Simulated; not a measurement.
# B2+ (quartet): correlated methods under varied settings at distance B1–B2 = 5.557 Å

Aim: run B2+ (quartet) at one geometry under a spread of methods and options, and see what each costs and gives.

The runs use an electronic-structure code, Gaussian basis; the settings change from run to run.

29 further runs of the same task are left out: 8 for a known fault of the program, 15 that didn't finish, 6 set aside as unsound or not needed. Runs told in other sessions of the task aren't counted.

### 1 What is computed

The geometry derives from a PBE0/def2-TZVP stationary point (not a proven minimum). One bond is set to the value named and the two fragments are kept rigid.

2 atoms, charge 1, spin multiplicity 4.

Atoms are counted from 1 here; the program's logs count them from 0.

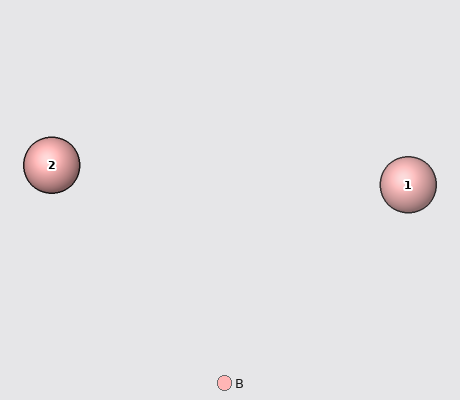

The structure; boron pink; atoms are numbered from 1 in the order of the file.

### 2 CCSD(T) on UHF/cc-pVTZ

Contents of in.yaml:

```yaml
crystal:
  periodic: [false, false, false]
  atoms:
    - {symbol: B, position_ang: [0.000000, 0.000000, 0.000000]}
    - {symbol: B, position_ang: [0.000000, 0.000000, 5.557000]}
basis:
  gaussian: {orbitals: cc-pVTZ}
total_charge: 1
magnetization: {spin_polarized: true, initial_magnetization: 3}
correlation: {method: ccsd_t, electrons: all, diis_vectors: 12}
scf: {lower_state_search: off}
```

Command:

```sh
> dft run in.yaml --threads 1 --pin off --events-out ev --progress --plain --max-ram 2393MiB
```

The program printed (excerpt; [...] marks lines left out):

```text
Functional definition: HF
  name "HF"
  cite "Fock, Z. Phys. 61, 126 (1930) doi:10.1007/BF01340294"
  parent pbe
[...]
350 factors; integrals over basis functions are off by at most 7.6e-4 eV
[...]
mean field -1324.91307292 eV, -48.6896573714 hartree, gradient 6.5e-6 eV, S^2 3.750024; 0 other end points of the search recorded, 0 dependent functions left out
reference -1324.91307292 eV, -48.6896573714 hartree; 6, 3 occupied and 54, 57 virtual orbitals, 350 factors
second order -1.67074343 eV of doubles, -0.00000000 eV of singles
cycle   1  -2.08248253 eV  change   -4.1e-1 eV  update   7.1e-2
[...]
cycle  14  -2.44949883 eV  change   -1.4e-6 eV  update   3.2e-6
perturbative correction -0.01153325 eV, -0.0004238391 hartree
Total energy: -1327.37410500 eV, -48.7800986322 hartree
Checks for a lower state left out: stability, starts, cluster_reference, orbital_swaps, neighbouring_geometries, increment
```

Wall time 1.2 s (1 thread of Arm Neoverse V1, shared host).

From the report: ⟨S²⟩ of the determinant 3.750 (pure quartet: 3.75); correlation -2.4610 eV; T1 0.009; largest double amplitude 0.15.

### 3 CCSD on ROHF/STO-3G

Contents of in.yaml:

```yaml
crystal:
  periodic: [false, false, false]
  atoms:
    - {symbol: B, position_ang: [0.000000, 0.000000, 0.000000]}
    - {symbol: B, position_ang: [0.000000, 0.000000, 5.557000]}
basis:
  gaussian: {orbitals: STO-3G}
total_charge: 1
magnetization: {spin_polarized: false, initial_magnetization: 3}
hamiltonian: {pseudopotentials: {relativity: none}}
correlation: {method: ccsd, electrons: outside_noble_gas}
scf: {omitted_lower_state_checks: [cluster_reference]}
```

Launched as before.

The program printed (excerpt; [...] marks lines left out):

```text
Functional definition: HF
  name "HF"
  cite "Fock, Z. Phys. 61, 126 (1930) doi:10.1007/BF01340294"
  parent pbe
[...]
116 factors; integrals over basis functions are off by at most 1.4e-6 eV
[...]
mean field -1306.81451376 eV, -48.0245475902 hartree, gradient 2.1e-6 eV, S^2 3.750000; 20 other end points of the search recorded, 0 dependent functions left out
2 core orbitals not correlated: weight in the atoms' cores, before any rotation towards them, 1.000 or more for the frozen orbitals, at most 0.000 for the correlated occupied ones
reference -1306.81451376 eV, -48.0245475902 hartree; 4, 1 occupied and 4, 7 virtual orbitals, 116 factors
second order -0.80016874 eV of doubles, -0.00000000 eV of singles
cycle   1  -1.23385476 eV  change   -4.3e-1 eV  update   8.2e-2
[...]
cycle  12  -1.65897344 eV  change    4.3e-7 eV  update   7.2e-8
Total energy: -1308.47348720 eV, -48.0855137395 hartree
Checks for a lower state left out: cluster_reference
```

Wall time 0.21 s (1 thread of Arm Neoverse V1, shared host).

From the report: correlation -1.6590 eV; T1 0.001; largest double amplitude 0.18.

### 4 BCCD(T) on UHF/6-31G*

Contents of in.yaml:

```yaml
crystal:
  periodic: [false, false, false]
  atoms:
    - {symbol: B, position_ang: [0.000000, 0.000000, 0.000000]}
    - {symbol: B, position_ang: [0.000000, 0.000000, 5.557000]}
basis:
  gaussian: {orbitals: "6-31G*"}
total_charge: 1
magnetization: {spin_polarized: true, initial_magnetization: 3}
correlation: {method: bccd_t, electrons: valence, diis_vectors: 12}
scf: {omitted_lower_state_checks: [cluster_reference]}
```

Launched as before.

The program printed (excerpt; [...] marks lines left out):

```text
Functional definition: HF
  name "HF"
  cite "Fock, Z. Phys. 61, 126 (1930) doi:10.1007/BF01340294"
  parent pbe
[...]
278 factors; integrals over basis functions are off by at most 2.0e-4 eV
[...]
mean field -1324.62133800 eV, -48.6789363110 hartree, gradient 9.1e-7 eV, S^2 3.750008; 26 other end points of the search recorded, 0 dependent functions left out
2 core orbitals not correlated: weight in the atoms' cores, before any rotation towards them, 1.000 or more for the frozen orbitals, at most 0.000 for the correlated occupied ones
reference -1324.62133800 eV, -48.6789363110 hartree; 4, 1 occupied and 24, 27 virtual orbitals, 278 factors
second order -1.14296583 eV of doubles, -0.00000000 eV of singles
cycle   1  -1.54963470 eV  change   -4.1e-1 eV  update   7.3e-2
[...]
cycle  14  -1.91595612 eV  change   -6.1e-6 eV  update   1.1e-6
perturbative correction -0.00062695 eV, -0.0000230399 hartree
Total energy: -1326.53792107 eV, -48.7493694396 hartree
Checks for a lower state left out: cluster_reference
```

Run time: 0.96 s. Hardware: 1 thread of Arm Neoverse V1, shared host.

From the report: ⟨S²⟩ of the determinant 3.750 (pure quartet: 3.75); correlation -1.9166 eV; largest double amplitude 0.16.

### 5 CCSD(T) on ROHF/6-31G

Contents of in.yaml:

```yaml
crystal:
  periodic: [false, false, false]
  atoms:
    - {symbol: B, position_ang: [0.000000, 0.000000, 0.000000]}
    - {symbol: B, position_ang: [0.000000, 0.000000, 5.557000]}
basis:
  gaussian: {orbitals: 6-31G}
total_charge: 1
magnetization: {spin_polarized: false, initial_magnetization: 3}
correlation: {method: ccsd_t, electrons: valence}
accuracy: high
```

Launched as before.

The program printed (excerpt; [...] marks lines left out):

```text
Functional definition: HF
  name "HF"
  cite "Fock, Z. Phys. 61, 126 (1930) doi:10.1007/BF01340294"
  parent pbe
[...]
392 factors; integrals over basis functions are off by at most 2.9e-9 eV
[...]
mean field -1324.57819049 eV, -48.6773506693 hartree, gradient 6.6e-9 eV, S^2 3.750000; 29 other end points of the search recorded, 0 dependent functions left out
[...]
determinant -1324.57819049 eV, -48.6773506693 hartree, with singles and doubles -1326.30945068 eV, -48.7409733076 hartree
determinant -1324.51102631 eV, -48.6748824310 hartree, with singles and doubles -1326.24194023 eV, -48.7384923442 hartree
determinant -1323.47546622 eV, -48.6368262996 hartree, with singles and doubles -1324.64268830 eV, -48.6797209201 hartree
determinant -1323.47162988 eV, -48.6366853169 hartree, with singles and doubles -1324.63944211 eV, -48.6796016248 hartree
[...]
determinant -1322.92937490 eV, -48.6167578137 hartree, with singles and doubles -1324.51275964 eV, -48.6749461299 hartree
determinant -1318.76796860 eV, -48.4638289528 hartree, with singles and doubles -1324.83009443 eV, -48.6866079684 hartree
determinant -1324.57819049 eV, -48.6773506693 hartree, with singles and doubles -1326.30708727 eV, -48.7408864539 hartree
determinant -1324.51102631 eV, -48.6748824310 hartree, with singles and doubles -1326.23958251 eV, -48.7384056999 hartree
[...]
2 core orbitals not correlated: weight in the atoms' cores, before any rotation towards them, 1.000 or more for the frozen orbitals, at most 0.000 for the correlated occupied ones
reference -1324.57819049 eV, -48.6773506693 hartree; 4, 1 occupied and 12, 15 virtual orbitals, 392 factors
second order -0.90162803 eV of doubles, -0.00000004 eV of singles
cycle   1  -1.72889638 eV  change    4.0e-7 eV  update   2.0e-6
[...]
cycle  23  -1.72889674 eV  change  -3.9e-11 eV  update  5.2e-10
perturbative correction -0.00009809 eV, -0.0000036048 hartree
Total energy: -1326.30718533 eV, -48.7408900576 hartree
```

Wall time 1.5 s (1 thread of Arm Neoverse V1, shared host).

From the report: correlation -1.7290 eV; T1 0.007; largest double amplitude 0.16.

### 6 CCSD(T) on ROHF/cc-pVTZ

Contents of in.yaml:

```yaml
crystal:
  periodic: [false, false, false]
  atoms:
    - {symbol: B, position_ang: [0.000000, 0.000000, 0.000000]}
    - {symbol: B, position_ang: [0.000000, 0.000000, 5.557000]}
basis:
  gaussian: {orbitals: cc-pVTZ}
total_charge: 1
magnetization: {spin_polarized: false, initial_magnetization: 3}
correlation: {method: ccsd_t, electrons: outside_noble_gas}
scf: {lower_state_search: off}
```

Same command.

The program printed (excerpt; [...] marks lines left out):

```text
Functional definition: HF
  name "HF"
  cite "Fock, Z. Phys. 61, 126 (1930) doi:10.1007/BF01340294"
  parent pbe
[...]
350 factors; integrals over basis functions are off by at most 7.6e-4 eV
[...]
mean field -1324.91241558 eV, -48.6896332146 hartree, gradient 1.0e-6 eV, S^2 3.750000; 0 other end points of the search recorded, 0 dependent functions left out
2 core orbitals not correlated: weight in the atoms' cores, before any rotation towards them, 1.000 or more for the frozen orbitals, at most 0.000 for the correlated occupied ones
reference -1324.91241558 eV, -48.6896332146 hartree; 4, 1 occupied and 54, 57 virtual orbitals, 350 factors
second order -1.28430860 eV of doubles, -0.00000059 eV of singles
cycle   1  -1.68597871 eV  change   -4.0e-1 eV  update   7.2e-2
[...]
cycle  14  -2.06388536 eV  change    1.3e-6 eV  update   2.9e-6
perturbative correction -0.00324140 eV, -0.0001191191 hartree
Total energy: -1326.97954233 eV, -48.7655987218 hartree
Checks for a lower state left out: stability, starts, cluster_reference, orbital_swaps, neighbouring_geometries, increment
```

It took 0.78 s on 1 thread of Arm Neoverse V1, shared host.

From the report: correlation -2.0671 eV; T1 0.012; largest double amplitude 0.15.

### 7 CCSD(T)/6-31++G**

Contents of in.yaml:

```yaml
crystal:
  periodic: [false, false, false]
  atoms:
    - {symbol: B, position_ang: [0.000000, 0.000000, 0.000000]}
    - {symbol: B, position_ang: [0.000000, 0.000000, 5.557000]}
basis:
  gaussian: {orbitals: "6-31++G**"}
total_charge: 1
magnetization: {spin_polarized: true, initial_magnetization: 3}
hamiltonian: {xc: {name: B3LYP}}
correlation: {method: ccsd_t, electrons: outside_noble_gas}
```

Same command.

The program printed (excerpt; [...] marks lines left out):

```text
Functional definition: B3LYP
  name "B3LYP"
  cite "Stephens, Devlin, Chabalowski & Frisch, J. Phys. Chem. 98, 11623 (1994) doi:10.1021/j100096a001"
  cite "Becke, Phys. Rev. A 38, 3098 (1988) doi:10.1103/PhysRevA.38.3098"
  cite "Lee, Yang & Parr, Phys. Rev. B 37, 785 (1988) doi:10.1103/PhysRevB.37.785"
  cite "Vosko, Wilk & Nusair, Can. J. Phys. 58, 1200 (1980) doi:10.1139/p80-159"
[...]
326 factors; integrals over basis functions are off by at most 8.4e-4 eV
[...]
mean field -1330.84929508 eV, -48.9078095120 hartree, gradient 1.7e-6 eV, S^2 3.750731; 21 other end points of the search recorded, 0 dependent functions left out
2 core orbitals not correlated: weight in the atoms' cores, before any rotation towards them, 1.000 or more for the frozen orbitals, at most 0.000 for the correlated occupied ones
reference -1323.85706653 eV, -48.6508498526 hartree; 4, 1 occupied and 32, 35 virtual orbitals, 326 factors
second order -1.37170052 eV of doubles, -0.21795850 eV of singles
cycle   1  -1.46021780 eV  change   -4.9e-1 eV  update   7.5e-2
[...]
cycle  26  -2.70450691 eV  change    1.8e-7 eV  update   7.7e-7
perturbative correction -0.02244531 eV, -0.0008248501 hartree
WARN: these amplitudes may be one of several solutions (largest doubles amplitude 0.17, level shift 12.24 eV)
Total energy: -1326.58401876 eV, -48.7510634985 hartree
```

It took 11 s on 1 thread of Arm Neoverse V1, shared host.

From the report: ⟨S²⟩ of the determinant 3.751 (pure quartet: 3.75); correlation -2.7270 eV; T1 0.256; largest double amplitude 0.17. The orbitals are Kohn-Sham ones, so correlation energy and T1 don't compare with those on Hartree-Fock orbitals. The report flags that the cluster equations may have other roots.

### 8 CASCI(5,6)/STO-3G

Contents of in.yaml:

```yaml
crystal:
  periodic: [false, false, false]
  atoms:
    - {symbol: B, position_ang: [0.000000, 0.000000, 0.000000]}
    - {symbol: B, position_ang: [0.000000, 0.000000, 5.557000]}
basis:
  gaussian: {orbitals: STO-3G}
total_charge: 1
magnetization: {spin_polarized: false, initial_magnetization: 3}
hamiltonian: {pseudopotentials: {relativity: scalar}}
correlation: {active_space: {window: {electrons: 5, orbitals: 6}, fixed_orbitals: true}}
scf: {lower_state_search: light}
```

Same command.

The program printed:

```text
Functional definition: HF
  name "HF"
  cite "Fock, Z. Phys. 61, 126 (1930) doi:10.1007/BF01340294"
  parent pbe
  exchange = exact_x
  correlation = 0
116 factors; integrals over basis functions are off by at most 1.4e-6 eV
mean field evaluation 1: about -1305.9718 eV, gradient 4.9e-1 eV
mean field evaluation 2: about -1305.9718 eV, gradient 4.9e-1 eV
mean field evaluation 4: about -1305.9757 eV, gradient 3.4e-4 eV
mean field evaluation 8: about -1305.9720 eV, gradient 4.1e-3 eV
mean field evaluation 16: about -1305.9265 eV, gradient 6.6e-3 eV
mean field evaluation 32: about -1305.9767 eV, gradient 3.1e-1 eV
mean field evaluation 64: about -1307.0468 eV, gradient 2.5e-2 eV
mean field -1307.08814839 eV, -48.0346034773 hartree, gradient 1.0e-6 eV, S^2 3.750000; 20 other end points of the search recorded, 0 dependent functions left out
reference -1307.08814839 eV, -48.0346034773 hartree; 6, 3 occupied and 4, 7 virtual orbitals, 116 factors
state -1308.28591874 eV, -48.0786207255 hartree
Total energy: -1308.28591874 eV, -48.0786207255 hartree
Relativity: scalar
```

Run time: 0.12 s. Hardware: 1 thread of Arm Neoverse V1, shared host.

From the report: 18 determinants; active occupations 1.86, 1.00, 1.00, 1.00, 0.07, 0.07.

### 9 CCSD on UHF/def2-TZVP

Contents of in.yaml:

```yaml
crystal:
  periodic: [false, false, false]
  atoms:
    - {symbol: B, position_ang: [0.000000, 0.000000, 0.000000]}
    - {symbol: B, position_ang: [0.000000, 0.000000, 5.557000]}
basis:
  gaussian: {orbitals: def2-TZVP}
total_charge: 1
magnetization: {spin_polarized: true, initial_magnetization: 3}
correlation: {method: ccsd, electrons: outside_noble_gas, diis_vectors: 1}
output: {forces: true}
```

Same command.

The program printed (excerpt; [...] marks lines left out):

```text
Functional definition: HF
  name "HF"
  cite "Fock, Z. Phys. 61, 126 (1930) doi:10.1007/BF01340294"
  parent pbe
[...]
380 factors; integrals over basis functions are off by at most 8.5e-4 eV
[...]
mean field -1324.93494452 eV, -48.6904611381 hartree, gradient 1.0e-6 eV, S^2 3.750030; 28 other end points of the search recorded, 0 dependent functions left out
determinant -1324.93494452 eV, -48.6904611381 hartree, with singles and doubles -1327.03565757 eV, -48.7676609185 hartree
determinant -1324.84587052 eV, -48.6871877287 hartree, with singles and doubles -1326.94172158 eV, -48.7642088346 hartree
determinant -1324.01836115 eV, -48.6567773203 hartree, with singles and doubles -1325.95004321 eV, -48.7277653268 hartree
determinant -1323.93481184 eV, -48.6537069399 hartree, with singles and doubles -1325.85209027 eV, -48.7241656226 hartree
[...]
determinant -1324.93494452 eV, -48.6904611381 hartree, with singles and doubles -1326.98644248 eV, -48.7658522975 hartree
determinant -1324.84587052 eV, -48.6871877287 hartree, with singles and doubles -1326.89467886 eV, -48.7624800467 hartree
2 core orbitals not correlated: weight in the atoms' cores, before any rotation towards them, 1.000 or more for the frozen orbitals, at most 0.000 for the correlated occupied ones
reference -1324.93494452 eV, -48.6904611381 hartree; 4, 1 occupied and 56, 59 virtual orbitals, 380 factors
second order -1.26671585 eV of doubles, -0.00000000 eV of singles
cycle   1  -2.05149860 eV  change   -6.5e-7 eV  update   3.6e-6
[...]
cycle  32  -2.05149890 eV  change  -2.9e-11 eV  update   4.1e-8
[...]
Total energy: -1326.98644342 eV, -48.7658523320 hartree
Atom 0 at     0.000000     0.000000     0.000000 Å, force     0.000000     0.000000     0.040264 eV/Å
Atom 1 at     0.000000     0.000000     5.557000 Å, force    -0.000000    -0.000000    -0.040264 eV/Å
Dipole moment:    -0.000000     0.000000    -2.682328 e Å
```

Wall time 14 s (1 thread of Arm Neoverse V1, shared host); peak memory 0.28 GiB.

From the report: ⟨S²⟩ of the determinant 3.750 (pure quartet: 3.75); correlation -2.0515 eV; T1 0.013; largest double amplitude 0.15.

### 10 BCCD(T) on ROHF/def2-SVPD

Contents of in.yaml:

```yaml
crystal:
  periodic: [false, false, false]
  atoms:
    - {symbol: B, position_ang: [0.000000, 0.000000, 0.000000]}
    - {symbol: B, position_ang: [0.000000, 0.000000, 5.557000]}
basis:
  gaussian: {orbitals: def2-SVPD}
total_charge: 1
magnetization: {spin_polarized: false, initial_magnetization: 3}
correlation: {method: bccd_t, electrons: all}
```

Same command.

The program printed (excerpt; [...] marks lines left out):

```text
Functional definition: HF
  name "HF"
  cite "Fock, Z. Phys. 61, 126 (1930) doi:10.1007/BF01340294"
  parent pbe
[...]
398 factors; integrals over basis functions are off by at most 7.2e-4 eV
[...]
mean field -1323.35761498 eV, -48.6324953466 hartree, gradient 9.3e-6 eV, S^2 3.750000; 24 other end points of the search recorded, 0 dependent functions left out
[...]
determinant -1323.35761498 eV, -48.6324953466 hartree, with singles and doubles -1325.38949666 eV, -48.7071656209 hartree
determinant -1323.26608573 eV, -48.6291317085 hartree, with singles and doubles -1325.29512253 eV, -48.7036974357 hartree
determinant -1322.40188218 eV, -48.5973728140 hartree, with singles and doubles -1324.26704985 eV, -48.6659164615 hartree
determinant -1322.34355621 eV, -48.5952293740 hartree, with singles and doubles -1324.24191988 eV, -48.6649929521 hartree
[...]
determinant -1321.78098032 eV, -48.5745550914 hartree, with singles and doubles -1324.14391260 eV, -48.6613912510 hartree
determinant -1321.75269545 eV, -48.5735156415 hartree, with singles and doubles -1324.11052173 eV, -48.6601641594 hartree
determinant -1317.70786904 eV, -48.4248710127 hartree, with singles and doubles -1324.04346274 eV, -48.6576997868 hartree
determinant -1323.35761498 eV, -48.6324953466 hartree, with singles and doubles -1325.38189704 eV, -48.7068863400 hartree
determinant -1323.26608573 eV, -48.6291317085 hartree, with singles and doubles -1325.28665892 eV, -48.7033864037 hartree
reference -1323.35761498 eV, -48.6324953466 hartree; 6, 3 occupied and 34, 37 virtual orbitals, 398 factors
second order -1.20233137 eV of doubles, -0.00043607 eV of singles
cycle   1  -2.02483879 eV  change   -5.6e-4 eV  update   9.4e-4
[...]
cycle   8  -2.02387043 eV  change   -7.6e-6 eV  update   5.8e-6
perturbative correction -0.00372178 eV, -0.0001367729 hartree
Total energy: -1325.38520719 eV, -48.7070079860 hartree
```

It took 6 s on 1 thread of Arm Neoverse V1, shared host.

From the report: correlation -2.0276 eV; largest double amplitude 0.16.

### 11 All runs side by side

Where basis and cores are those of an earlier FCI/cc-pVTZ run (-1326.9784 eV), and the records show the same count of frozen orbitals and kind of state, the miss against it is given; a blank cell means that this couldn't be shown. † marks a result that the program doubts.

```
                                  level         correlated  functions  energy (eV)  from FCI (meV)    time
                 CCSD(T) on UHF/cc-pVTZ                all         60   -1327.3741                   1.2 s
                    CCSD on ROHF/STO-3G  outside noble gas         10   -1308.4735                  0.21 s
                  BCCD(T) on UHF/6-31G*            valence         30   -1326.5379                  0.96 s
                  CCSD(T) on ROHF/6-31G            valence         18   -1326.3072                   1.5 s
                CCSD(T) on ROHF/cc-pVTZ  outside noble gas         60   -1326.9795            -1.1  0.78 s
CCSD(T)/6-31++G** (on B3LYP orbitals) †  outside noble gas         38   -1326.5840                    11 s
     CASCI(5,6)/STO-3G (relativity set)                            10   -1308.2859                  0.12 s
                  CCSD on UHF/def2-TZVP  outside noble gas         62   -1326.9864                    14 s
              BCCD(T) on ROHF/def2-SVPD                all         40   -1325.3852                     6 s
```

### 12 What came out

```
quantity                                       value
    runs                                           9
quickest  CASCI(5,6)/STO-3G (relativity set), 0.12 s
 slowest                 CCSD on UHF/def2-TZVP, 14 s
```

**Reading.** Total energies in different bases, with other cores or another treatment of relativity can't be set against each other. CCSD on UHF/def2-TZVP took 113 times as long as CASCI(5,6)/STO-3G (relativity set); the jobs differ in more than the method.
